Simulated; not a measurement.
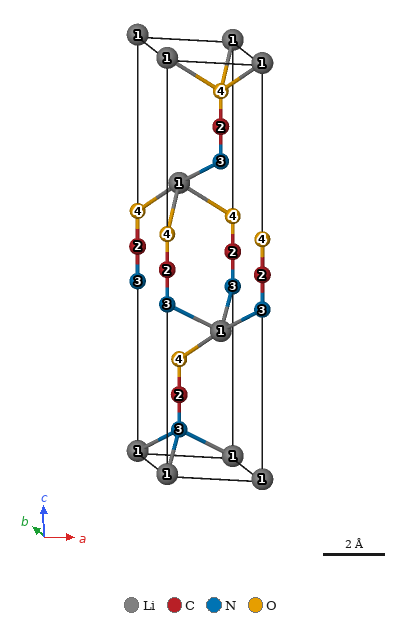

Figure 1. The input geometry (ball-and-stick view of the cell 3 times as large as that of the calculation, set on its symmetry axes, seen slightly off an axis; atoms are numbered from 1 in the order of the input).

# Single-point calculation, with input and output: LiCNO

- system: LiCNO (R3m, 4 atoms in the cell)
- method: DFT, PBE, dispersion d3bj, plane waves, PAW, no spin polarisation (unnamed code)

The structure derives from a Materials Project entry. Figures and captions count atoms from 1; the log counts them from 0 in places.

The input
```yaml
crystal:
  lattice:
    - [1.6164242154, 0.9332429559, 4.7611247599]
    - [-1.6164242154, 0.9332429559, 4.7611247599]
    - [0.0, -1.8664859117, 4.7611247599]
  atoms:
    - { symbol: Li, position: [0.0061279561, 0.0061279561, 0.0061279561] }
    - { symbol: C, position: [0.4972634712, 0.4972634712, 0.4972634712] }
    - { symbol: "N", position: [0.4138972712, 0.4138972712, 0.4138972712] }
    - { symbol: O, position: [0.5827113016, 0.5827113016, 0.5827113016] }
kpoints:
  mp_grid: { grid: [6, 6, 6], shift: [0.5, 0.5, 0.5] }
hamiltonian:
  xc: pbe
  dispersion: d3bj
  pseudopotentials: { kind: paw, source: jth }
scf:
  occupations: { method: gaussian, width: 0.02 }
output:
  forces: true
  eigenvalues: true
  stress: true
```

Machine: 2 threads of Intel Xeon @ 2.60GHz (Ice Lake), 24 GiB of memory available, shared host.

Run as:
```bash
dft run input.yaml --threads 2 --pin off --max-ram 5120MiB --backend cpu --events-out ev --progress --plain --runs-dir out
```

What the program printed
```
Warning: [file] the checks of this Li dataset prove no rule for summing its radial tables, as where they were carried onto another mesh than they were made on, and Gregory's rule is taken, under which a leading mesh point left out moves its sums only by what lay on the interval it spanned. That does not make them correct, and they differ from Quantum ESPRESSO's on this file; a re-export a fraction of a mesh step off can move them. hamiltonian.pseudopotentials.radial_quadrature: simpson_from_first_knot sums it by `pw.x`'s rule; on a PAW file no value gives `pw.x`'s numbers. What more to know: hamiltonian.pseudopotentials.radial_quadrature, in the input reference
Warning: [file] the checks of this C dataset prove no rule for summing its radial tables, as where they were carried onto another mesh than they were made on, and Gregory's rule is taken, under which a leading mesh point left out moves its sums only by what lay on the interval it spanned. That does not make them correct, and they differ from Quantum ESPRESSO's on this file; a re-export a fraction of a mesh step off can move them. hamiltonian.pseudopotentials.radial_quadrature: simpson_from_first_knot sums it by `pw.x`'s rule; on a PAW file no value gives `pw.x`'s numbers. What more to know: hamiltonian.pseudopotentials.radial_quadrature, in the input reference
Warning: [file] the checks of this N dataset prove no rule for summing its radial tables, as where they were carried onto another mesh than they were made on, and Gregory's rule is taken, under which a leading mesh point left out moves its sums only by what lay on the interval it spanned. That does not make them correct, and they differ from Quantum ESPRESSO's on this file; a re-export a fraction of a mesh step off can move them. hamiltonian.pseudopotentials.radial_quadrature: simpson_from_first_knot sums it by `pw.x`'s rule; on a PAW file no value gives `pw.x`'s numbers. What more to know: hamiltonian.pseudopotentials.radial_quadrature, in the input reference
Warning: [file] the checks of this O dataset prove no rule for summing its radial tables, as where they were carried onto another mesh than they were made on, and Gregory's rule is taken, under which a leading mesh point left out moves its sums only by what lay on the interval it spanned. That does not make them correct, and they differ from Quantum ESPRESSO's on this file; a re-export a fraction of a mesh step off can move them. hamiltonian.pseudopotentials.radial_quadrature: simpson_from_first_knot sums it by `pw.x`'s rule; on a PAW file no value gives `pw.x`'s numbers. What more to know: hamiltonian.pseudopotentials.radial_quadrature, in the input reference
basis.fft_grid_basis auto: the FFT boxes are laid along the combinations [[1, 0, -1], [0, 1, -1], [0, 0, 1]] of the cell's own vectors, 3.233, 3.233 and 5.114 Å long. The dense box has 60×60×90 points. Along the cell's own vectors, as sized, it would have 90×90×90, 2.25 times as many. Of the 6 symmetry operations that the crystal satisfies within crystal.symmetry.tolerance (time reversal apart; of a slab, those that keep its plane) the dense box along the cell's own vectors carries 6, and the one as laid loses 4 of those. basis.fft_grid_basis: typed keeps the cell's own vectors: state it where this run's energies or levels are differenced outside the engine with another run's, or held beside a run that keeps those vectors.
Engine: dft, x86_64-unknown-linux-gnu
Pseudopotentials: kind: paw
Pseudopotential: Li, paw, valence charge 3, recommended cutoff 1170 eV (normal), Li.paw
Pseudopotential: C, paw, valence charge 4, recommended cutoff 780 eV (normal), C.paw
Pseudopotential: N, paw, valence charge 5, recommended cutoff 1320 eV (normal), N.paw
Pseudopotential: O, paw, valence charge 6, recommended cutoff 1380 eV (normal), O.paw
Functional definition: PBE
  parameter kappa = 0.804
  parameter beta = 0.06672455060314922
  exchange = pbe_x(kappa = kappa, mu = beta*pi^2/3)
  correlation = pbe_c(beta = beta)
Crystal: 4 atoms, lattice volume = 43.093 Å³
Basis set: ecut = 1380 eV, 5027 PW (Γ), FFT grids on a1−a3, a2−a3, a3, exchange–correlation on 120×120×180 points (8 copies of the dense FFT grid, shifted against one another)
Bands: 13, of which v1, the nominal top of the filled ones, is band 9 counted from 1 (8 counted from 0)
Symmetry: 6 space group operations
Space group: R3m (ITA 160), of the structure as read, at distance tolerance 3.5e-5 Å
k-points: 28 of 216 (time reversal used)
Non-local potential: Li, projectors of the file, l = 0: 3, l = 1: 2
Non-local potential: C, projectors of the file, l = 0: 2, l = 1: 2
Non-local potential: N, projectors of the file, l = 0: 2, l = 1: 2
Non-local potential: O, projectors of the file, l = 0: 2, l = 1: 2
PAW form: soft (Blöchl's): semilocal exchange-correlation on the pseudo side does not see the compensation charge
PAW one-centre angular grid: Li, 110 points (default); XC on 64 Gauss nodes
PAW one-centre angular grid: C, 110 points (default); XC on 81 of its mesh's 739 points in the sphere
PAW one-centre angular grid: N, 110 points (default); XC on 64 Gauss nodes
PAW one-centre angular grid: O, 110 points (default); XC on 64 Gauss nodes
Initial density: superposition of atomic densities (chi_scale 0.1, normalization cell, long waves kept (reshape's long-wave potential 0.08 eV rms))
Initial wavefunctions: pseudopotential atomic-orbital guess
Functional: x = pbe(κ = 0.804, μ = 0.2195149727645171), c = pbe(β = 0.06672455060314922)
SCF iter   1: F=—  HF=-1412.073741 eV  |F-HF|=—  |Δ(HF+E_count)|=         —  Δρ=1.36e-1  dr2=1.00e1  ethr=3.10e-3  ⟨swp⟩=7.4  Hψ=2966  notcnv=0
preconditioner: auto → none  [insulator: Δε(μ)=6.422 eV  Ē_g=16.206 eV  σ=0.020 eV  W_gap=1.00  n_scr=8 (ndim 8)  ℏωp=22.6 eV  f_vac=0.000  D(μ)=0.00/eV (n_scr^D=0)  ε∞_Penn≈2.9]
SCF iter   2: F=—  HF=-1409.207835 eV  |F-HF|=—  |Δ(HF+E_count)|=    2.87e0  Δρ=3.85e-2  dr2=3.54e-1  ethr=3.10e-3  ⟨swp⟩=3.6  Hψ=1117  notcnv=0
SCF iter   3: F=—  HF=-1409.074242 eV  |F-HF|=—  |Δ(HF+E_count)|=   1.34e-1  Δρ=1.45e-2  dr2=4.04e-2  ethr=1.97e-3  ⟨swp⟩=2.9  Hψ=773  notcnv=0
SCF iter   4: F=—  HF=-1409.061229 eV  |F-HF|=—  |Δ(HF+E_count)|=   1.30e-2  Δρ=1.46e-3  dr2=7.06e-4  ethr=2.25e-4  ⟨swp⟩=2.0  Hψ=745  notcnv=0
SCF iter   5: F=—  HF=-1409.061264 eV  |F-HF|=—  |Δ(HF+E_count)|=   3.48e-5  Δρ=4.04e-4  dr2=4.47e-5  ethr=3.92e-6  ⟨swp⟩=2.1  Hψ=736  notcnv=0
SCF iter   6: F=—  HF=-1409.061285 eV  |F-HF|=—  |Δ(HF+E_count)|=   2.13e-5  Δρ=7.02e-5  dr2=1.57e-6  ethr=2.48e-7  ⟨swp⟩=2.2  Hψ=558  notcnv=0
SCF iter   7: F=-1409.061286 eV  HF=-1409.061286 eV  |F-HF|=1.24e-8  |Δ(HF+E_count)|=   9.12e-7  Δρ=1.38e-5  dr2=3.88e-8  ethr=5.56e-10  ⟨swp⟩=8.1  Hψ=2472  notcnv=0
SCF 1 converged in 7 iterations: F = -1409.061286 eV  dr2 = 3.88e-8
  greatest PAW one-centre occupation: 0.987 electrons in one spin orbital (limit 2), on the Li atom at site 0 (counted from 0), in its partial waves of l = 0
SCF converged after 7 iterations
Free energy (F): -1409.061286 eV
Harris-Foulkes:  -1409.061286 eV  (|F-HF|=1.24e-8)
Internal energy: -1409.061286 eV  (E = F + TS)
E sigma→0 (E₀):  -1409.061286 eV
Fermi energy:    4.425375 eV
--- Per-component energies (eV) ---
  E_band       = -168.779107
  E_kinetic    = 502.240620
  E_local      = -982.805185  (includes V_loc(G=0)·N_el)
  E_nonlocal   = 10.644315
  E_hartree    = 310.522350
  E_xc         = -228.845160
  E_vxc        = -272.449438  (∫ρ·V_xc dr)
  E_paw        = -370.117442  (= ΣΔE_a)
  E_vpaw       = -47.453064  (= ΣTr[D̂ρ^β])
  E_aug_tail   = -0.000005  (compensation charges beyond the density's cutoff)
  E_ewald      = -650.176685
  E_disp       = -0.524094  (pairwise vdW)
  E_smearing   = -0.000000  (= −TS)
  E_closure    = -0.000000  (closes the sum)
  Σ components = -1409.061286   (vs F -1409.061286, Δ=0.00e0)
--- Forces (eV/Å), atoms counted from 1 ---
  atom   1  Li     0.00000000    -0.00000000    -0.01146160
  atom   2  C     -0.00000000    -0.00000000    -0.08212979
  atom   3  N      0.00000000     0.00000000     0.09383686
  atom   4  O      0.00000000    -0.00000000    -0.00020875
  max |Σ_I F_I| component: 3.67e-5 eV/Å
--- Stress (GPa, compression-positive) ---
        0.048664       0.000000      -0.000000
        0.000000       0.048664      -0.000000
       -0.000000      -0.000000      -0.228706
  P = ⅓ Tr σ = -0.0438 GPa (-0.438 kbar)
--- Band table (eV; the first three rows and the last of 28) ---
  k-point 0: bands = ["-41.2224", "-19.1734", "-14.3757", "-5.3719", "-1.9007", "-1.9007", "-1.4852", "1.8567", "1.8567", "6.8670", "9.9074", "9.9074", "11.5624"]
  k-point 1: bands = ["-41.2204", "-19.1172", "-14.3044", "-5.2264", "-2.4772", "-1.9772", "-1.5083", "1.4187", "1.6661", "7.7305", "9.2516", "9.9413", "12.3746"]
  k-point 2: bands = ["-41.2164", "-19.0047", "-14.1427", "-4.9825", "-3.4254", "-2.1482", "-1.5072", "0.6307", "1.3782", "7.9040", "9.5788", "9.8390", "13.5283"]
  k-point 27: bands = ["-41.2203", "-19.1056", "-14.3573", "-4.7943", "-2.5340", "-2.0924", "-2.0478", "1.5547", "1.8732", "7.9961", "9.2472", "9.5952", "12.6953"]
```

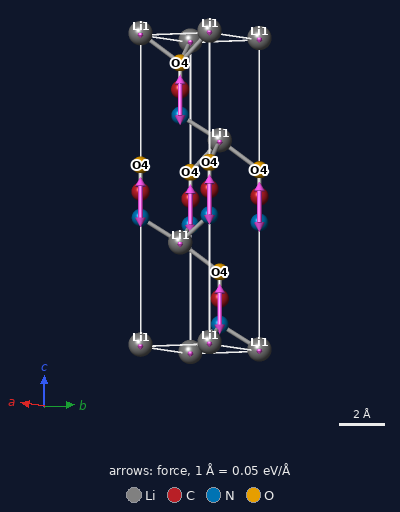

Figure 2. Forces on the atoms as pink arrows (ball-and-stick view of the cell 3 times as large as that of the calculation, set on its symmetry axes, seen at an oblique angle; atoms are numbered from 1 in the order of the input). The largest act on N3 (0.09 eV/Å); C2 (0.08 eV/Å). The geometry is not a stationary point of this energy.

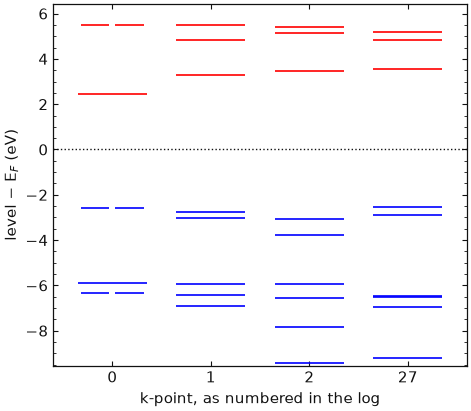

Figure 3. Kohn–Sham levels near the Fermi level (dotted) at the few k-points that the log prints; levels within 0.02 eV of each other stand side by side. Among these points the highest filled and lowest empty levels are 4.99 eV apart; the gap on the full mesh, 4.88 eV, has an edge at a point that isn't printed.

Summary

| quantity | value |
| --- | --- |
| outcome | converged |
| space group (tolerance 0.01 Å) | R3m (160) |
| electrons treated | 18 |
| free energy | −1409.0613 eV |
| Fermi energy | 4.425 eV |
| gap on the k-point mesh | 4.88 eV |
| pressure | −0.04 GPa |
| largest force (length of the vector) | 0.094 eV/Å |
| wall time | 4.1 s (CPU time 7.9 s) |
| peak memory | 0.63 GiB |

Settings chosen away from the usual ones: kpoints.mp_grid.shift set to [0.5, 0.5, 0.5]; hamiltonian.pseudopotentials set to {"kind": "paw", "source": "jth"}; basis.ecutwfc removed.
